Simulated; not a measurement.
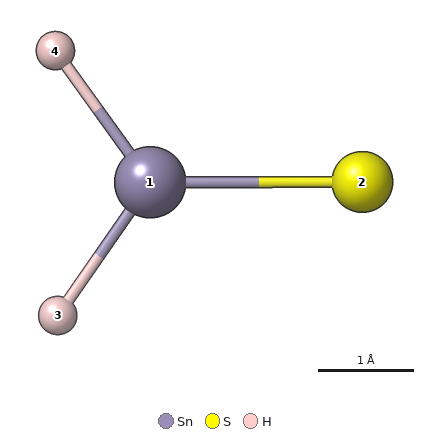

The input geometry (ball-and-stick view, seen on its broad side; atoms are numbered from 1 in the order of the input). Sticks mark near contacts.

**Geometry relaxation, with input and output: SnH$_{2}$S**

The run: geometry relaxation of SnH$_{2}$S. Method and program: RKS PBE0-D4/def2-TZVP.

Figures and captions count atoms from 1; the log counts them from 0 in places.

### The input
```yaml
crystal:
  periodic: [false, false, false]
  atoms:
    - {symbol: Sn, position_ang: [0.482891, 0.240242, 0.902133]}
    - {symbol: S, position_ang: [2.209311, -0.733303, -0.126587]}
    - {symbol: H, position_ang: [0.090982, 1.907950, 0.782630]}
    - {symbol: H, position_ang: [-0.463364, -0.464188, 2.141163]}
basis:
  gaussian: {orbitals: def2-TZVP}
hamiltonian: {xc: pbe0, dispersion: d4}
relax: {f_tol: 0.005, max_steps: 200}
```

Launch command:
```bash
dft run in.yaml --threads 4 --pin off --events-out ev --progress --plain --max-ram 9574MiB
```

### The program's output
```
Functional definition: PBE0
  name "PBE0"
  cite "Adamo & Barone, J. Chem. Phys. 110, 6158 (1999) doi:10.1063/1.478522"
  cite "Perdew, Burke & Ernzerhof, Phys. Rev. Lett. 77, 3865 (1996) doi:10.1103/PhysRevLett.77.3865"
  parent pbe
  parameter a = 0.25
  parameter kappa = 0.804
  parameter beta = 0.06672455060314922
  exchange = (1 - a)*pbe_x(kappa = kappa, mu = beta*pi^2/3) + a*exact_x
  correlation = pbe_c(beta = beta)
820 factors; their error is unknown
mean field evaluation 1: about -16693.2625 eV, gradient 2.7e1 eV
mean field evaluation 2: about -16679.9917 eV, gradient 6.7e1 eV
mean field evaluation 4: about -16695.5020 eV, gradient 2.0e0 eV
mean field evaluation 8: about -16695.5153 eV, gradient 3.7e-2 eV
mean field evaluation 16: about -16695.6132 eV, gradient 1.8e-5 eV
mean field -16695.61322130 eV, -613.5524691896 hartree, gradient 1.8e-5 eV, S^2 0.000000; 0 other end points of the search recorded, 0 dependent functions left out
the calculation of the forces begins
reference -16695.61325099 eV, -613.5524702807 hartree; 20, 20 occupied and 79, 79 virtual orbitals, 820 factors
relax step   1: F+E_penalty+E_count = -16695.67830076 eV  Δ(F+E_penalty+E_count) = +0.000e0 eV  max|allowed force component| = 6.879e-1 eV/Å  Δτ_max = 0.0000 Å  (27 SCF iters, accepted)
these checks for a lower state are left out or cut short: starts, cluster_reference, orbital_swaps, neighbouring_geometries, increment
820 factors; their error is unknown
mean field -16695.63941240 eV, -613.5534316950 hartree, gradient 8.8e-6 eV, S^2 0.000000; 0 other end points of the search recorded, 0 dependent functions left out
the calculation of the forces begins
reference -16695.63944200 eV, -613.5534327828 hartree; 20, 20 occupied and 79, 79 virtual orbitals, 820 factors
relax step   2: F+E_penalty+E_count = -16695.70484696 eV  Δ(F+E_penalty+E_count) = -2.655e-2 eV  max|allowed force component| = 1.558e-1 eV/Å  Δτ_max = 0.0863 Å  (30 SCF iters, accepted)
these checks for a lower state are left out or cut short: starts, cluster_reference, orbital_swaps, neighbouring_geometries, increment
820 factors; their error is unknown
mean field -16695.64148522 eV, -613.5535078694 hartree, gradient 1.6e-5 eV, S^2 0.000000; 0 other end points of the search recorded, 0 dependent functions left out
the calculation of the forces begins
reference -16695.64151479 eV, -613.5535089561 hartree; 20, 20 occupied and 79, 79 virtual orbitals, 820 factors
relax step   3: F+E_penalty+E_count = -16695.70682744 eV  Δ(F+E_penalty+E_count) = -1.980e-3 eV  max|allowed force component| = 2.249e-2 eV/Å  Δτ_max = 0.0244 Å  (32 SCF iters, accepted)
these checks for a lower state are left out or cut short: starts, cluster_reference, orbital_swaps, neighbouring_geometries, increment
820 factors; their error is unknown
mean field evaluation 32: about -16695.5454 eV, gradient 2.4e-1 eV
mean field -16695.64162799 eV, -613.5535131161 hartree, gradient 1.6e-5 eV, S^2 0.000000; 0 other end points of the search recorded, 0 dependent functions left out
the calculation of the forces begins
reference -16695.64165757 eV, -613.5535142033 hartree; 20, 20 occupied and 79, 79 virtual orbitals, 820 factors
relax step   4: F+E_penalty+E_count = -16695.70697386 eV  Δ(F+E_penalty+E_count) = -1.464e-4 eV  max|allowed force component| = 2.912e-3 eV/Å  Δτ_max = 0.0052 Å  (33 SCF iters, accepted)
```

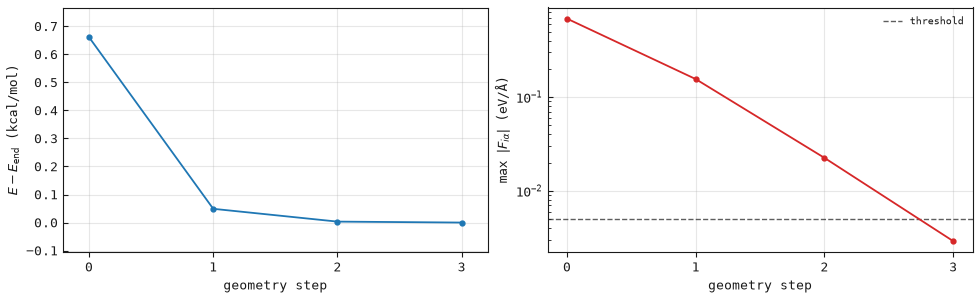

Progress of the relaxation, step by step (the first geometry is step 0 here and step 1 in the log).

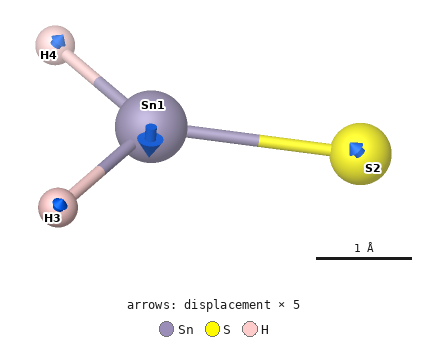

The starting structure with the displacements as blue arrows, magnified 5 times (ball-and-stick view, seen at a tilt). The two geometries are laid on each other by the best rigid fit. The largest move after the best rigid fit is that of Sn1, 0.078 Å. Largest moves by element: Sn 0.078 Å, S 0.035 Å, H 0.031 Å. Distances before and after: Sn1–S2 2.233 → 2.201 Å, Sn1–H3 1.717 → 1.711 Å. After 3 geometry steps the energy has fallen by 0.66 kcal/mol. Largest force component: 0.69 eV/Å at the start, 0.0029 eV/Å at the end. (Atoms are counted from 1 in the order of the input.)

```
820 factors; their error is unknown
mean field -16695.64162799 eV, -613.5535131161 hartree, gradient 1.9e-5 eV, S^2 0.000000; 1 other end points of the search recorded, 0 dependent functions left out
the calculation of the forces begins
reference -16695.64165757 eV, -613.5535142033 hartree; 20, 20 occupied and 79, 79 virtual orbitals, 820 factors
Total energy: -16695.70700344 eV, -613.5559156199 hartree
Atom 0 at     0.536933     0.263870     0.953303 Å, force    -0.000632     0.000374     0.000139 eV/Å
Atom 1 at     2.174534    -0.731946    -0.128349 Å, force     0.000441    -0.000204    -0.000227 eV/Å
Atom 2 at     0.079586     1.900506     0.757608 Å, force     0.000810     0.002743    -0.001622 eV/Å
Atom 3 at    -0.471233    -0.481730     2.116777 Å, force    -0.000619    -0.002912     0.001711 eV/Å
Dipole moment:    -0.552275     0.335846     0.364802 e Å
```

### Trajectory as extended XYZ (Å, eV, eV/Å), 4 frames, from step=1 to step=4
```
4
Properties=species:S:1:pos:R:3:forces:R:3 step=1 energy=-16695.67830
Sn    0.4829    0.2402    0.9021    0.6879  -0.1009  -0.0841
S     2.2093   -0.7333   -0.1266   -0.5933   0.2625   0.2524
H     0.0910    1.9080    0.7826   -0.0389  -0.0978  -0.0887
H    -0.4634   -0.4642    2.1412   -0.0557  -0.0639  -0.0797
4
Properties=species:S:1:pos:R:3:forces:R:3 step=2 energy=-16695.70485
Sn    0.5372    0.2697    0.9624   -0.1558   0.0407   0.0743
S     2.1624   -0.7257   -0.1234    0.1488  -0.0844  -0.0865
H     0.0893    1.9076    0.7424   -0.0185  -0.0303   0.0444
H    -0.4691   -0.5010    2.1179    0.0254   0.0740  -0.0322
4
Properties=species:S:1:pos:R:3:forces:R:3 step=3 energy=-16695.70683
Sn    0.5398    0.2633    0.9534   -0.0037   0.0003  -0.0072
S     2.1757   -0.7332   -0.1296    0.0026   0.0005   0.0008
H     0.0765    1.8976    0.7606    0.0071   0.0218  -0.0106
H    -0.4721   -0.4770    2.1150   -0.0059  -0.0225   0.0171
4
Properties=species:S:1:pos:R:3:forces:R:3 step=4 energy=-16695.70697
Sn    0.5369    0.2639    0.9533   -0.0006   0.0004   0.0001
S     2.1745   -0.7319   -0.1283    0.0004  -0.0002  -0.0002
H     0.0796    1.9005    0.7576    0.0008   0.0027  -0.0016
H    -0.4712   -0.4817    2.1168   -0.0006  -0.0029   0.0017
```

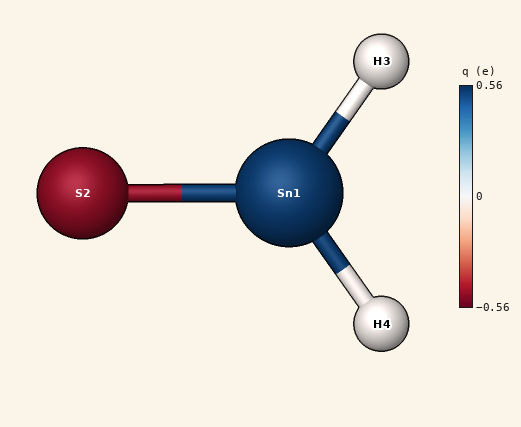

Mulliken charges, as the colour of each atom (ball-and-stick view, seen on its broad side; atoms are numbered from 1 in the order of the input; Mulliken charges depend strongly on the basis). By element: Sn +0.53, S −0.49 and H −0.02 e.

### Summary

| quantity | value |
| --- | --- |
| outcome | converged |
| total energy | −16695.7070 eV |
| mean-field energy | −16695.6417 eV |
| dispersion energy | −0.0653 eV |
| SCF solution under orbital rotations | stable |
| largest force (length of the vector) at the end | 0.003 eV/Å |
| dipole moment | 3.57 D |
| hardware | 4 threads of Arm Neoverse V1, 23 GiB of memory available, shared host |
| wall time | 3.8 s (CPU time 13 s) |
| peak memory | 0.39 GiB |
